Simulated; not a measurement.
# NiF3: what the fields show

The calculation's input:

```
crystal:
  lattice:
    - [3.7615788945, 0.0, 0.0]
    - [-1.8807894473, 3.257622881, 0.0]
    - [0.0, 0.0, 3.7602871162]
  atoms:
    - { symbol: Ni, position: [0.0, 0.0, 0.0], spin: 1.95 }
    - { symbol: F, position: [0.0, 0.0, 0.5], spin: 0.14 }
    - { symbol: F, position: [0.3333333333, 0.6666666667, 0.0], spin: 0.38 }
    - { symbol: F, position: [0.6666666667, 0.3333333333, 0.0], spin: 0.38 }
basis:
  ecutwfc: 420
kpoints:
  mp_grid: { grid: [12, 12, 10] }
  band_path:
    path:
      - [[0.0, 0.0, 0.0], [0.5, 0.0, 0.0], [0.33333333, 0.33333333, 0.0], [0.0, 0.0, 0.0], [0.0, 0.0, 0.5], [0.5, 0.0, 0.5], [0.33333333, 0.33333333, 0.5], [0.0, 0.0, 0.5]]
      - [[0.5, 0.0, 0.5], [0.5, 0.0, 0.0]]
      - [[0.33333333, 0.33333333, 0.5], [0.33333333, 0.33333333, 0.0]]
    npoints: 14
hamiltonian:
  xc: pbe
scf:
  occupations: { method: gaussian, width: 0.1 }
  n_extra_bands: 10
output:
  forces: true
  stress: true
  eigenvalues: true
  populations: true
  dos: { projected: true, de: 0.02, nscf_kmesh: { grid: [15, 15, 12] } }
  bader: true
  write_density: true
  write_potential: true
  elf: true
  volumetric_format: npy
magnetization:
  spin_polarized: true
```

Run with:

```sh
dft run input.yaml --threads 1 --pin off --max-ram 2560MiB --backend cpu --events-out ev --progress --plain --runs-dir out
```

Below, planes, directions and counts refer to the conventional cell (a = 3.76 Å, b = 3.76 Å, c = 3.76 Å, α = 90.00°, β = 90.00°, γ = 120.00°).

Space group P6/mmm; a structure from a database of computed crystals, not necessarily the ambient phase; a generated structure, not necessarily the stable one; spin-polarised.

Method: DFT PBE, scalar-relativistic, plane waves, PAW.

In a PAW calculation such maps are meaningful between the atoms, not at the nuclei.

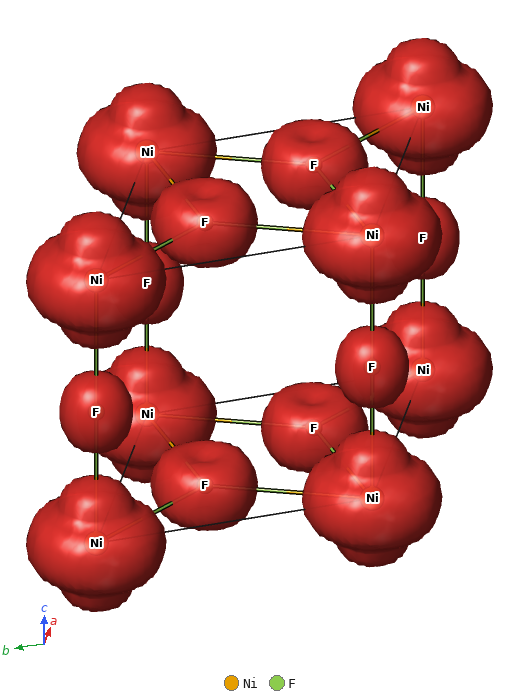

Figure 1. Isosurfaces of the spin density (up minus down) at +0.08 (red) and −0.08 e/Å³ (blue), seen at an oblique angle. Sticks mark near contacts.

Q: Where is the spin, and how is it ordered?

A: The spin density sits on Ni: +1.8 μB in one cell of 4 atoms, with smaller moments on F (up to +0.35 μB): parallel moments, as they must be, since the calculation's own cell holds one magnetic site. The cell of the calculation (4 atoms) carries 2.7 μB of net spin moment. Only one sign reaches the isovalue.

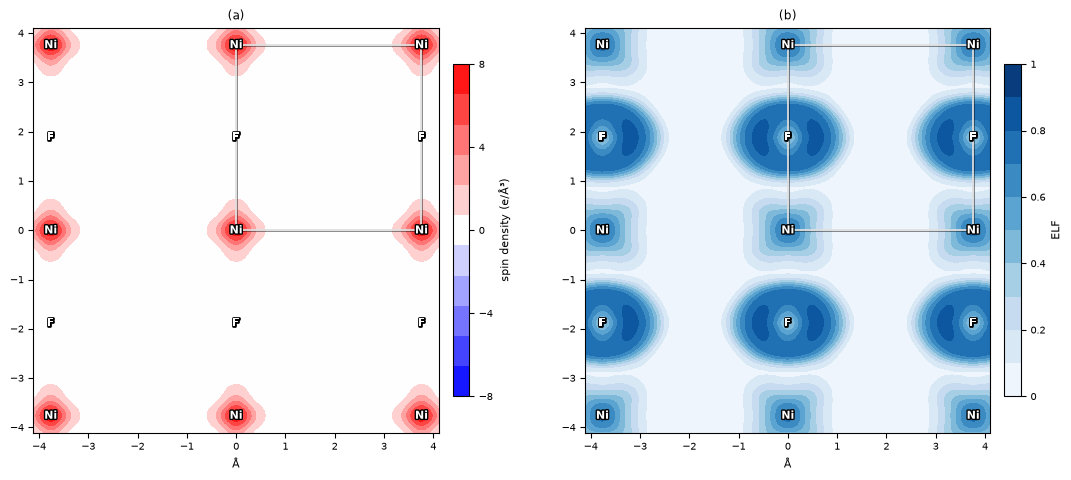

Figure 2. (a) magnetisation density (up minus down); (b) ELF on the (100) plane of the conventional cell.

Q: Read the bonding off the picture.

A:
- The section cuts through Ni and F sites.
- Ni–F (1.88 Å): the ELF peaks at about 0.80 in the valence shell of F, 0.6 Å from its nucleus, and is about 0.15 at the midpoint: no localised pair shows between them.
- The features right at Ni lie inside the PAW spheres, where the map follows smoothed inner orbitals and isn't to be read closely.

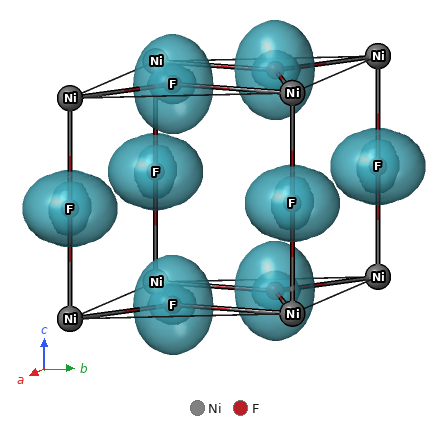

Figure 3. Isosurface of the ELF at 0.75 (cyan), seen slightly off an axis. Core shells and regions of very low density are left out. Sticks mark near contacts.

Q: Identify the bonds, lone pairs and shells in this picture.

A: The ELF exceeds this value in three regions wrapped around F (the valence shell of each), counted in one cell of 4 atoms. Any copies at cell faces, edges or corners count once.


 Ni–F (2.17 Å): the ELF peaks at about 0.80 in the valence shell of F, 0.6 Å from its nucleus, and drops to about 0.10 between the two atoms; no shared electron pair shows on this line.

Q: How much charge does the calculation move between the atoms?

A: Electrons move from Ni towards F. Bader charges: Ni +1.64 and F −0.61 to −0.52 e.

Q: Does the calculation give a band gap?

A: It is metallic or semimetallic at this level of theory: no gap opens; semilocal functionals without U, or without the true magnetic order, often close the gap of such compounds.

The PBE single point behind this (4 atoms in its input) took 77 s on one thread of Intel Xeon at 2.7 GHz, with a peak memory of 0.52 GiB. The host was shared, and the program was a development build.
